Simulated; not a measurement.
Single-point calculation, with input and output: KZn3

The run: single-point calculation of KZn3 (Fm-3m, 4 atoms in the cell). Method and program: DFT, PBE, plane waves, PAW, no spin polarisation.

The structure derives from a Materials Project entry. Figures and captions count atoms from 1; the log counts them from 0 in places.

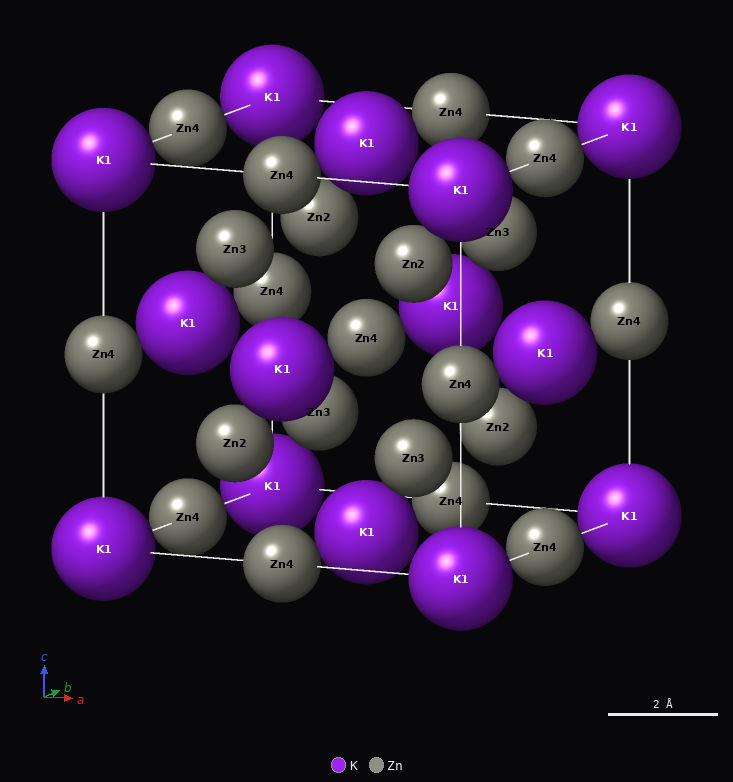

**Figure 1.** The structure (spheres-only view of the cell 4 times as large as that of the calculation, set on its symmetry axes, seen at an oblique angle; atoms are numbered from 1 in the order of the input).

Input
```yaml
crystal:
  lattice:
    - [0.0, 3.6274561598, 3.6274561598]
    - [3.6274561598, 0.0, 3.6274561598]
    - [3.6274561598, 3.6274561598, 0.0]
  atoms:
    - { symbol: K, position: [0.0, 0.0, 0.0] }
    - { symbol: Zn, position: [0.25, 0.25, 0.25] }
    - { symbol: Zn, position: [0.75, 0.75, 0.75] }
    - { symbol: Zn, position: [0.5, 0.5, 0.5] }
basis:
  ecutwfc: 420
kpoints:
  mp_grid: { grid: [8, 8, 8] }
hamiltonian:
  xc: pbe
scf:
  occupations: { method: methfessel_paxton, width: 0.025 }
  mixing: { algorithm: msr1, beta: 0.5, ndim: 16 }
output:
  forces: true
  eigenvalues: true
  stress: true
```

Run on 2 threads of AMD EPYC (Zen 3), 24 GiB of memory available, shared host.

Command:
```bash
dft run input.yaml --threads 2 --pin off --max-ram 5120MiB --backend cpu --events-out ev --progress --plain --runs-dir out
```

What the program printed
```
Engine: dft, x86_64-unknown-linux-gnu
Pseudopotentials: kind: paw
Pseudopotential: K, paw, valence charge 9, recommended cutoff 420 eV (normal), K.paw
Pseudopotential: Zn, paw, valence charge 12, recommended cutoff 420 eV (normal), Zn.paw
Functional definition: PBE
  parameter kappa = 0.804
  parameter beta = 0.06672455060314922
  exchange = pbe_x(kappa = kappa, mu = beta*pi^2/3)
  correlation = pbe_c(beta = beta)
Crystal: 4 atoms, lattice volume = 95.463 Å³
Basis set: ecut = 420 eV, 1837 PW (Γ), exchange–correlation on 72×72×72 points (8 copies of the dense FFT grid, shifted against one another)
Bands: 27, of which v1, the nominal top of the filled ones, is band 23 counted from 1 (22 counted from 0)
Symmetry: 48 space group operations
Space group: Fm-3m (ITA 225), of the structure as read, at distance tolerance 4.6e-5 Å
k-points: 29 of 512
Non-local potential: K, projectors of the file, l = 0: 3, l = 1: 2, l = 2: 2
Non-local potential: Zn, projectors of the file, l = 0: 2, l = 1: 2, l = 2: 3, l = 3: 1
PAW form: soft (Blöchl's): semilocal exchange-correlation on the pseudo side does not see the compensation charge
PAW one-centre angular grid: K, 110 points (default); XC on 64 Gauss nodes
PAW one-centre angular grid: Zn, 590 points (default); XC on 64 Gauss nodes
Initial density: superposition of atomic densities (neutral atoms: chi_scale 0, normalization atom), corrected by the library's trained network
Initial wavefunctions: pseudopotential atomic-orbital guess
Functional: x = pbe(κ = 0.804, μ = 0.2195149727645171), c = pbe(β = 0.06672455060314922)
SCF iter   1: F=—  HF=-11493.768009 eV  |F-HF|=—  |Δ(HF+E_count)|=         —  Δρ=1.74e-3  dr2=3.81e-3  ethr=1.77e-3  ⟨swp⟩=6.9  Hψ=3436  notcnv=0
preconditioner: auto → none  [insulator: Δε(μ)=0.017 eV  Ē_g=9.832 eV  σ=0.025 eV  W_gap=0.55  n_scr=14 (ndim 16)  ℏωp=24.9 eV  f_vac=0.000  D(μ)=8.87/eV (n_scr^D=112)  ε∞_Penn≈7.4]
SCF iter   2: F=—  HF=-11493.766250 eV  |F-HF|=—  |Δ(HF+E_count)|=   1.76e-3  S|Δr|=    0.00e0  Δρ=2.16e-3  dr2=2.48e-3  ethr=8.48e-6  ⟨swp⟩=2.0  Hψ=1753  notcnv=0  defer=17
SCF iter   3: F=—  HF=-11493.765117 eV  |F-HF|=—  |Δ(HF+E_count)|=   1.13e-3  S|Δr|=    0.00e0  Δρ=3.98e-4  dr2=6.75e-5  ethr=5.51e-6  ⟨swp⟩=2.0  Hψ=1359  notcnv=0  defer=17
SCF iter   4: F=—  HF=-11493.765148 eV  |F-HF|=—  |Δ(HF+E_count)|=   3.14e-5  S|Δr|=    0.00e0  Δρ=1.05e-4  dr2=5.77e-6  ethr=1.50e-7  ⟨swp⟩=2.0  Hψ=1294  notcnv=0  defer=17
SCF iter   5: F=—  HF=-11493.765157 eV  |F-HF|=—  |Δ(HF+E_count)|=   8.66e-6  S|Δr|=    0.00e0  Δρ=1.29e-4  dr2=1.00e-5  ethr=1.28e-8  ⟨swp⟩=2.0  Hψ=1299  notcnv=0  defer=17
SCF iter   6: F=-11493.765153 eV  HF=-11493.765153 eV  |F-HF|=8.98e-8  |Δ(HF+E_count)|=   4.25e-6  S|Δr|=    0.00e0  Δρ=1.10e-5  dr2=8.56e-8  ethr=2.22e-10  ⟨swp⟩=4.6  Hψ=3754  notcnv=0
SCF 1 converged in 6 iterations: F = -11493.765153 eV  dr2 = 8.56e-8
  greatest PAW one-centre occupation: 0.988 electrons in one spin orbital (limit 2), on the K atom at site 0 (counted from 0), in its partial waves of l = 0
```

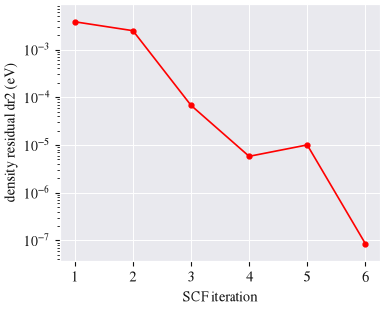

**Figure 2.** Convergence of the self-consistent field: density residual dr2 against the SCF iteration. The residual falls almost steadily, with no more than small rises.

```
SCF converged after 6 iterations
Stability not checked: this state was not tested for a lower state beside it, because cold or Methfessel-Paxton smearing, or corrected tetrahedra, fill the levels in a way that the test cannot read (fill_not_monotonic; see scf.lower_state_search)
Free energy (F): -11493.765153 eV
Harris-Foulkes:  -11493.765153 eV  (|F-HF|=8.98e-8)
Internal energy: -11493.764538 eV  (E = F + TS)
E sigma→0 (E₀):  -11493.764999 eV
Entropy (-TS):   -0.000615 eV (-0.154 meV/atom)
Fermi energy:    6.421814 eV
--- Per-component energies (eV) ---
  E_band       = -84.208411
  E_kinetic    = 644.191428
  E_local      = -5952.441694  (includes V_loc(G=0)·N_el)
  E_nonlocal   = 1848.414719
  E_hartree    = 2451.148089
  E_xc         = -544.079454
  E_vxc        = -316.575088  (∫ρ·V_xc dr)
  E_paw        = -6259.554070  (= ΣΔE_a)
  E_vpaw       = -1210.114610  (= ΣTr[D̂ρ^β])
  E_aug_tail   = -0.001107  (compensation charges beyond the density's cutoff)
  E_ewald      = -3681.442449
  E_smearing   = -0.000615  (= −TS)
  E_closure    = 0.000000  (closes the sum)
  Σ components = -11493.765153   (vs F -11493.765153, Δ=0.00e0)
--- Forces (eV/Å), atoms counted from 1 ---
  atom   1  K     -0.00000000     0.00000000    -0.00000000
  atom   2  Zn     0.00000000    -0.00000000     0.00000000
  atom   3  Zn     0.00000000     0.00000000     0.00000000
  atom   4  Zn     0.00000000     0.00000000     0.00000000
  max |Σ_I F_I| component: 2.78e-17 eV/Å
--- Stress (GPa, compression-positive) ---
       -0.111367      -0.000000       0.000000
        0.000000      -0.111367       0.000000
        0.000000       0.000000      -0.111367
  P = ⅓ Tr σ = -0.1114 GPa (-1.114 kbar)
--- Band table (eV; the first three rows and the last of 29) ---
  k-point 0: bands = ["-24.0866", "-7.6687", "-7.6687", "-7.6687", "-0.7162", "-0.7162", "-0.5879", "-0.5879", "-0.5879", "-0.5729", "-0.5729", "-0.5729", "-0.4137", "-0.4137", "-0.3464", "-0.3375", "-0.3375", "-0.3375", "-0.3197", "-0.3197", "6.2137", "7.5020", "7.5020", "7.5020", "8.2273", "9.0048", "9.0048"]
  k-point 1: bands = ["-24.0863", "-7.6790", "-7.6698", "-7.6698", "-0.7027", "-0.7027", "-0.6176", "-0.5983", "-0.5983", "-0.5673", "-0.5673", "-0.5518", "-0.4277", "-0.4277", "-0.3430", "-0.3284", "-0.3284", "-0.3206", "-0.3206", "-0.1899", "5.5025", "7.1623", "7.4285", "7.4285", "8.3310", "8.9529", "8.9529"]
  k-point 2: bands = ["-24.0856", "-7.7034", "-7.6723", "-7.6723", "-0.6660", "-0.6660", "-0.6475", "-0.6136", "-0.6136", "-0.5624", "-0.5624", "-0.5357", "-0.4581", "-0.4581", "-0.3660", "-0.3334", "-0.3334", "-0.3037", "-0.3037", "0.2670", "4.2712", "6.5748", "7.2213", "7.2213", "8.9935", "8.9935", "9.2217"]
  k-point 28: bands = ["-24.0840", "-7.7102", "-7.7102", "-7.6888", "-0.6584", "-0.6584", "-0.6496", "-0.6296", "-0.6195", "-0.5722", "-0.5722", "-0.5123", "-0.4856", "-0.4856", "-0.3783", "-0.3583", "-0.3229", "-0.3229", "-0.2648", "2.7794", "3.0560", "3.0560", "5.2658", "8.5192", "8.5192", "10.4800", "10.9959"]
```

Key numbers

| quantity | value |
| --- | --- |
| outcome | converged |
| space group (tolerance 0.01 Å) | Fm-3m (225) |
| electrons treated | 45 |
| free energy | −11493.7652 eV |
| Fermi energy | 6.422 eV |
| gap on the k-point mesh | none (metallic) |
| pressure | −0.11 GPa |
| largest force (length of the vector) | under 0.001 eV/Å |
| wall time | 1.5 s (CPU time 2.9 s) |
| peak memory | 0.45 GiB |

Remarks

Settings chosen away from the usual ones: scf.occupations.method set to methfessel_paxton (from gaussian); scf.occupations.width set to 0.025 (from 0.1); scf.mixing.algorithm set to msr1; scf.mixing.beta set to 0.5; scf.mixing.ndim set to 16.
